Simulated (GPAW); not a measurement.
# Core-hole calculation of the S K edge in NiS2 (Pnnm)

What does one-electron theory with a core hole give for the S K edge of NiS2 (Pnnm)?

Method: X-ray absorption from dipole matrix elements to empty bands, plane-wave PAW LDA, in GPAW 26.7.0.

## (1) The starting structure

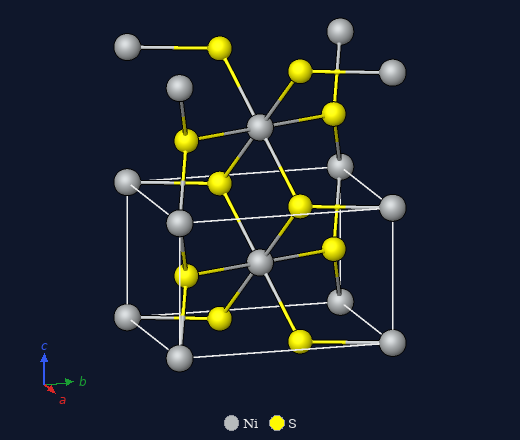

The cell as given, slightly off an axis (nickel light grey, sulfur yellow). 1×1×2 cells are drawn. Some periodic images of atoms are drawn too.

As a file:

```xyz
6
Lattice="4.6123 0.0000 0.0000 0.0000 5.7034 0.0000 0.0000 0.0000 3.5642" Properties=species:S:1:pos:R:3 pbc="T T T"
Ni    0.0000    0.0000    0.0000
Ni    2.3061    2.8517    1.7821
S     1.4782    5.0761    1.7821
S     0.8279    2.2244    0.0000
S     3.7844    3.4790    0.0000
S     3.1340    0.6273    1.7821
```

## (2) Ground state of the crystal

A plain self-consistent run shows whether there is a gap and which moments survive; both decide the set-up of the core-hole run.

scf.py reads:

```python
import numpy as np
from ase import Atoms
from ase.parallel import parprint, paropen
from gpaw import GPAW, PW, FermiDirac, Mixer, MixerDif, setup_paths
from gpaw.test import gen
setup_paths.insert(0, '.')
gen('S', name='nch1s', xcname='LDA', corehole=(1, 0, 0), write_xml=True)
from gpaw.mpi import world
world.barrier()

atoms = Atoms('Ni2S4',
    cell=[[4.61226221, 0, 0],
     [0, 5.70340001, 0],
     [0, 0, 3.56422082]],
    scaled_positions=[[0, 0, 0],
     [0.5, 0.5, 0.5],
     [0.32050009, 0.89002037, 0.5],
     [0.17949991, 0.39002037, 0],
     [0.82050009, 0.60997963, 0],
     [0.67949991, 0.10997963, 0.5]],
    magmoms=[2.0, -2.0, 0.0, 0.0, 0.0, 0.0],
    pbc=True)
atoms.calc = calc = GPAW(legacy_gpaw=True, mode=PW(430, force_complex_dtype=True), xc='LDA', setups={2: 'nch1s'},
    kpts={'size': (4, 3, 5), 'gamma': True}, occupations=FermiDirac(0.05),
    charge=0, mixer=MixerDif(0.05, 8, 50), maxiter=150,
    convergence={'density': 0.0001, 'eigenstates': 1e-6}, txt='scf.txt')
energy = atoms.get_potential_energy() + calc.get_reference_energy()
ef = calc.get_fermi_level()
out = dict(energy=energy, fermi=ef, forces=atoms.get_forces().tolist(), magmoms=atoms.get_magnetic_moments().tolist())
parprint(f'all-electron energy {energy:.4f} eV, Fermi level {ef:.4f} eV')
ev = np.array([[calc.get_eigenvalues(k, s) for k in range(len(calc.get_ibz_k_points()))] for s in range(calc.get_number_of_spins())])
out['homo'], out['lumo'], out['counts'] = ev[ev < ef].max(), ev[ev > ef].min(), sorted(set((ev < ef).sum((0, 2)).tolist()))
out['filled'] = (ev[:, 0] < ef).sum(1).tolist()
import json
with paropen('out.json', 'w') as f:
    json.dump(out, f)
```

The run is started by

```
$ OMP_NUM_THREADS=1 mpirun -n 4 gpaw python scf.py
```

Numbers of over 12 decimals in the logs are rounded to 6 here.

The log of the run:

```text
Input parameters:
  convergence: {density: 0.0001,
                eigenstates: 1e-06}
  kpts: {gamma: True,
         size: (4, 3, 5)}
  maxiter: 150
  mixer: {backend: pulay,
          beta: 0.05,
          method: difference,
          nmaxold: 8,
          weight: 50}
  mode: {ecut: 430.0,
         force_complex_dtype: True,
         name: pw}
  occupations: {fixmagmom: False,
                name: fermi-dirac,
                width: 0.05}
  setups: {2: nch1s}

Initialize ...

[... PAW data sets ...]

Reference energy: -125899.527513  # eV

Spin-polarized calculation.
Initial magnetic moment: 0.000000

[... convergence settings ...]
Symmetries present (total): 2
  [... symmetry matrices ...]

60 k-points: 4 x 3 x 5 Monkhorst-Pack grid + [1/8,0.000000,0.000000]
21 k-points in the irreducible part of the Brillouin zone
       k-points in crystal coordinates                weights
   0:     0.00000000    0.00000000    0.00000000          1/60
   1:     0.00000000    0.00000000    0.20000000          2/60
   2:     0.00000000    0.00000000    0.40000000          2/60
   3:     0.00000000    0.33333333    0.00000000          2/60
   4:     0.00000000    0.33333333    0.20000000          4/60
   5:     0.00000000    0.33333333    0.40000000          4/60
   6:     0.25000000   -0.33333333    0.00000000          2/60
   7:     0.25000000   -0.33333333    0.20000000          4/60
   8:     0.25000000   -0.33333333    0.40000000          4/60
   9:     0.25000000    0.00000000    0.00000000          2/60
          ...
  20:     0.50000000    0.33333333    0.40000000          4/60

Wave functions: Plane wave expansion
  Cutoff energy: 430.000 eV
  Number of coefficients (min, max): 1878, 1916
  Pulay-stress correction: 0.000000 eV/Ang^3 (de/decut=0.000000)
  Using FFTW library
  Wavefunction extrapolation:
    Improved wavefunction reuse through dual PAW basis

Occupation numbers: Fermi-Dirac:
  width: 0.0500  # eV

Eigensolver
   Davidson(niter=2)

Densities:
  Coarse grid: 24*28*18 grid
  Fine grid: 48*56*36 grid
  Total Charge: 0.000000

Density mixing:
  Method: difference
  Backend: pulay
  Linear mixing parameter: 0.05
  old densities: 8
  Width of damping distribution: 1.1
  Damping of long wavelength oscillations: 50

[... Hamiltonian set-up ...]
Number of atoms: 6
Number of atomic orbitals: 40
Number of bands in calculation: 38
Number of valence electrons: 56
Bands to converge: occupied

... initialized

Initializing position-dependent things.

Density initialized from atomic densities
Creating initial wave functions:
  38 bands from LCAO basis set

Positions:
   0 Ni     0.000000    0.000000    0.000000    ( 0.0000,  0.0000,  2.0000)
   1 Ni     2.306131    2.851700    1.782110    ( 0.0000,  0.0000, -2.0000)
   2 S      1.478230    5.076142    1.782110    ( 0.0000,  0.0000,  0.0000)
   3 S      0.827901    2.224442    0.000000    ( 0.0000,  0.0000,  0.0000)
   4 S      3.784362    3.478958    0.000000    ( 0.0000,  0.0000,  0.0000)
   5 S      3.134032    0.627258    1.782110    ( 0.0000,  0.0000,  0.0000)

Unit cell:
           periodic     x           y           z      points  spacing
  1. axis:    yes    4.612262    0.000000    0.000000    24     0.1922
  2. axis:    yes    0.000000    5.703400    0.000000    28     0.2037
  3. axis:    yes    0.000000    0.000000    3.564221    18     0.1980

  Lengths:   4.612262   5.703400   3.564221
  Angles:   90.000000  90.000000  90.000000

Effective grid spacing dv^(1/3) = 0.1979

iter:   1   -38.355015                   +0.0000
iter:   2   -38.232172   -0.48  -1.32    +0.0000
iter:   3   -37.635438   -0.77  -1.36    +0.0000
iter:   4   -37.533282   -1.91  -1.48    +0.0000
iter:   5   -37.435642   -2.36  -1.51    +0.0000
iter:   6   -37.380473   -2.91  -2.05    +0.0000
iter:   7   -37.391254   -3.89  -2.19    +0.0000
iter:   8   -37.358431   -2.68  -2.15    +0.0000
iter:   9   -37.357823   -4.31  -2.59    +0.0000
iter:  10   -37.363976c  -3.48  -2.62    +0.0000
iter:  11   -37.356784c  -3.70  -2.54    +0.0000
iter:  12   -37.356770c  -5.06  -3.53    +0.0000
iter:  13   -37.356658c  -5.84  -3.60    +0.0000
iter:  14   -37.356679c  -6.10c -3.94    +0.0000
iter:  15   -37.356667c  -6.82c -3.89    +0.0000
iter:  16   -37.356661c  -7.10c -4.02c   +0.0000

Converged after 16 iterations.

Dipole moment: (-0.000000, 0.000000, 0.000000) |e|*Ang

Total magnetic moment: (0.000000, 0.000000, 0.000000)
Local magnetic moments:
   0 Ni ( 0.000000,  0.000000,  0.000566)
   1 Ni ( 0.000000,  0.000000, -0.000566)
   2 S  ( 0.000000,  0.000000,  0.000008)
   3 S  ( 0.000000,  0.000000, -0.000008)
   4 S  ( 0.000000,  0.000000, -0.000008)
   5 S  ( 0.000000,  0.000000,  0.000008)

Energy contributions relative to reference atoms: (reference = -125899.527513)

Kinetic:        +20.858665
Potential:      -17.005172
External:        +0.000000
XC:             -41.539024
Entropy (-ST):   -0.035144
Local:           +0.346442
SIC:             +0.000000
--------------------------
Free energy:    -37.374233
Extrapolated:   -37.356661

Spin contamination: 0.000704 electrons
Showing only first 2 kpts
                      Up                     Down
 Kpt  Band  Eigenvalues  Occupancy  Eigenvalues  Occupancy
  0    26      6.91874    0.99986      6.91874    0.99986
  0    27      8.68397    0.00000      8.68397    0.00000
  0    28      8.93627    0.00000      8.93627    0.00000
  0    29      8.94335    0.00000      8.94335    0.00000

  1    26      7.00768    0.99919      7.00768    0.99919
  1    27      7.79142    0.00019      7.79142    0.00019
  1    28      7.98495    0.00000      7.98495    0.00000
  1    29      8.45251    0.00000      8.45251    0.00000

Fermi level: 7.36349

No gap
No difference between direct/indirect transitions

Forces in eV/Ang:
  0 Ni   -0.00000    0.00000    0.00000
  1 Ni    0.00000   -0.00000    0.00000
  2 S    -0.36297   -0.10917    0.00000
  3 S     0.36297   -0.10917    0.00000
  4 S    -0.36297    0.10917    0.00000
  5 S     0.36297    0.10917    0.00000
Scalar-relativistic atomic LDA calculation for S (Sulfur, Z=16)
Core hole in 1s state (1s occupation: 2.0)
450 radial gridpoints.
|------------------------------------------------|
|------------------------------------------------|
[... the atom generator's iteration count ...]

Energy contributions:
-------------------------
Kinetic:     +398.923399
XC:           -24.210329
Potential:   -772.509196
-------------------------
Total:       -397.796126

state      eigenvalue         ekin         rmax
-----------------------------------------------
1s^2.0 :   -88.078630   121.519046        0.063
2s^2.0 :    -7.745453    18.438857        0.389
2p^6.0 :    -5.751715    17.606302        0.325
3s^2.0 :    -0.634959     2.788351        1.406
3p^4.0 :    -0.261139     1.948270        1.598
-----------------------------------------------
(units: Bohr and Hartree)

Generating PAW setup
Kinetic energy of the core from tauc = 386.637961197899
Cutoffs:
rc(s)=1.840
rc(p)=1.850
rc(d)=1.700
rc(vbar)=1.720
rc(comp)=1.430
rc(nct)=1.850

Kinetic energy of the core states: 385.553617
Charge: 0.0
Core electrons: 10.0
Valence electrons: 6.0
Pseudo-core charge: 0.059824
Shape function alpha=4.890
Pseudo-electron charge 6.430847
state    eigenvalue         norm
--------------------------------
3s(2) :    -0.634959     1.191395
*s    :     0.365041
3p(4) :    -0.261139     0.997058
*p    :     0.738861
*d    :     0.000000
--------------------------------

Diagonalizing with gridspacing h=0.050

state   all-electron     PAW
-------------------------------
3s:      -0.634959    -0.635587
3p:      -0.261139    -0.261554
*d:                    0.043150
*f:                    0.074695
-------------------------------
all-electron energy -125936.8842 eV, Fermi level 7.3635 eV
```

The job ended after 17 s (4 MPI ranks of Intel Xeon Platinum 8559C (Emerald Rapids), shared host; peak memory 0.24 GiB; 67 s of CPU time).

The mesh shows no gap, so the system is treated as a metal and the core electron is put at the Fermi level (neutral cell).

## (3) Supercell without a hole, the energy reference

The photon energy needs a difference of total energies, so the cell and mesh of the coming hole run are first run without a hole.

scf.py, as its differences from that of step 2:

```diff
@@ -10,16 +10,22 @@
 
-atoms = Atoms('Ni2S4',
-    cell=[[4.61226221, 0, 0],
-     [0, 5.70340001, 0],
-     [0, 0, 3.56422082]],
+atoms = Atoms('Ni4S8',
+    cell=[[-4.61226221, 0, -3.56422082],
+     [4.61226221, 0, -3.56422082],
+     [0, -5.70340001, -3.56422082]],
     scaled_positions=[[0, 0, 0],
-     [0.5, 0.5, 0.5],
-     [0.32050009, 0.89002037, 0.5],
-     [0.17949991, 0.39002037, 0],
-     [0.82050009, 0.60997963, 0],
-     [0.67949991, 0.10997963, 0.5]],
-    magmoms=[2.0, -2.0, 0.0, 0.0, 0.0, 0.0],
+     [0.5, 0.5, 0],
+     [0.75, 0.25, 0.5],
+     [0.25, 0.75, 0.5],
+     [0.03476014, 0.35526023, 0.10997963],
+     [0.53476014, 0.85526023, 0.10997963],
+     [0.10526023, 0.28476014, 0.60997963],
+     [0.60526023, 0.78476014, 0.60997963],
+     [0.89473977, 0.71523986, 0.39002037],
+     [0.39473977, 0.21523986, 0.39002037],
+     [0.46523986, 0.14473977, 0.89002037],
+     [0.96523986, 0.64473977, 0.89002037]],
+    magmoms=[2.0, 2.0, -2.0, -2.0, 0.0, 0.0, 0.0, 0.0, 0.0, 0.0, 0.0, 0.0],
     pbc=True)
-atoms.calc = calc = GPAW(legacy_gpaw=True, mode=PW(430, force_complex_dtype=True), xc='LDA', setups={2: 'nch1s'},
-    kpts={'size': (4, 3, 5), 'gamma': True}, occupations=FermiDirac(0.05),
+atoms.calc = calc = GPAW(legacy_gpaw=True, mode=PW(430, force_complex_dtype=True), xc='LDA', setups={4: 'nch1s'},
+    kpts={'size': (3, 3, 3), 'gamma': True}, occupations=FermiDirac(0.1),
     charge=0, mixer=MixerDif(0.05, 8, 50), maxiter=150,
```

The log of the run:

```text
Input parameters:
  convergence: {density: 0.0001,
                eigenstates: 1e-06}
  kpts: {gamma: True,
         size: (3, 3, 3)}
  maxiter: 150
  mixer: {backend: pulay,
          beta: 0.05,
          method: difference,
          nmaxold: 8,
          weight: 50}
  mode: {ecut: 430.0,
         force_complex_dtype: True,
         name: pw}
  occupations: {fixmagmom: False,
                name: fermi-dirac,
[...]
3s(2) :    -0.634959     1.191395
*s    :     0.365041
3p(4) :    -0.261139     0.997058
*p    :     0.738861
*d    :     0.000000
--------------------------------

Diagonalizing with gridspacing h=0.050

state   all-electron     PAW
-------------------------------
3s:      -0.634959    -0.635587
3p:      -0.261139    -0.261554
*d:                    0.043150
*f:                    0.074695
-------------------------------
all-electron energy -251873.6967 eV, Fermi level 7.3937 eV
[key lines of the parts left out:]
Converged after 22 iterations.
Dipole moment: (-0.000000, -0.000000, -0.000000) |e|*Ang
Free energy:    -74.799832
Fermi level: 7.39366
```

Elapsed: 60 s, on 4 MPI ranks; peak memory 0.38 GiB.

Reference energy: -251873.697 eV with the cores included.

(Continued in part 2 of 3.)

[Banner, clock and machine lines of the logs are left out without a mark of their own.]

[Logs are printed without paths, hosts, clocks, repeated set-up lines and the standing remarks that a program may print on its own settings, such as how far it seeks lower states.]

[Hosts, paths, dates, database ids (printed as entryN), source tags and the programs' standing remarks are cut or masked in the printed files.]

[Lists of maxima count a maximum above −3 eV only where it reaches 4 % of the highest in the window and stands out from its surroundings by 2 % of it (1.5 % where it reaches 55 %); shoulders and weaker maxima are passed over, and of the rest the first, up to two pre-edge ones and the few strongest are named.]
